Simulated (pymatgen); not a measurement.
# TiClO: powder lines when the lattice is scaled

TiClO in the orthorhombic space group Pmmn, with a = 3.380 Å, b = 3.790 Å and c = 8.030 Å. Kinematic patterns for Cu Kα₁ radiation (1.5406 Å), computed for this cell and for copies with all axes scaled by −1.0 % and +1.0 %.

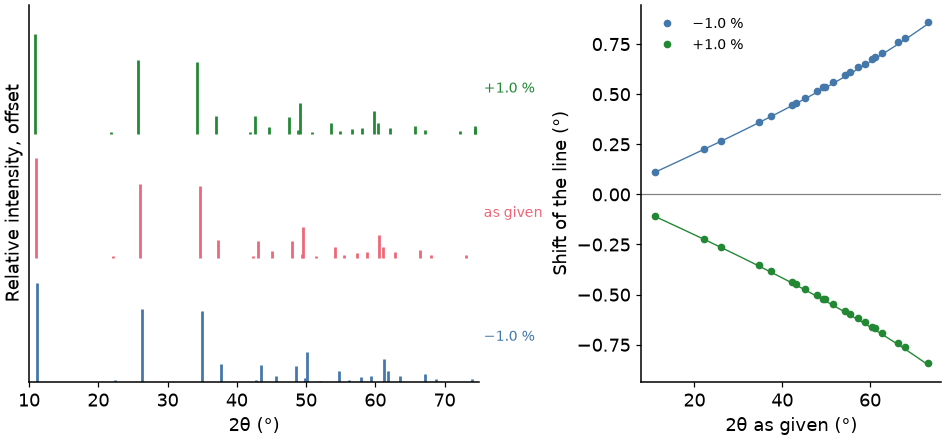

When every axis shrinks by 1.0 %, (001) at 11.01° moves by 0.11° and (204) at 73.14° by 0.86°. Differentiating Bragg's law gives Δ(2θ) = −2 tan θ · Δd/d (the curves on the right), so the same strain shifts lines at high angles most. That's why lattice constants are best taken from them.

Measured cost of the runs behind these results (pymatgen, X-ray powder pattern, TiClO): 3 runs, 1.5 s each, on 1 thread of Arm Neoverse V1, shared host.
